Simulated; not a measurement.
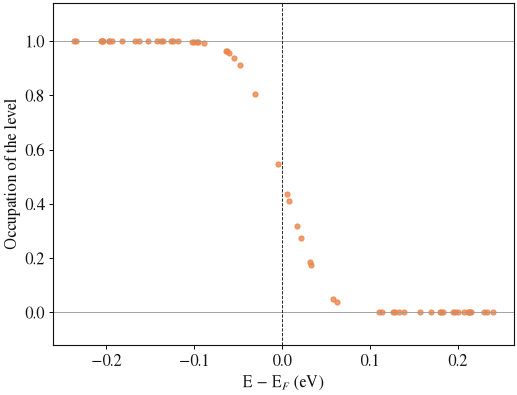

Occupations of the one-electron levels of the k mesh against their energy, from a run on CuO, space group C2/c, 4 atoms in the cell, with the program.

> Name the smearing function and its width.

Gaussian smearing with a width of 0.05 eV. The occupations stay between 0 and 1 and die off fast, as an error function; the slope at the Fermi level is 1/(√π × width).

Timing: a run of the calculation behind this (4 atoms in its input) took 15 s (wall time) on 4 threads of Arm Neoverse V1, with a peak memory of 0.59 GiB. The host was shared, and the program was a development build.
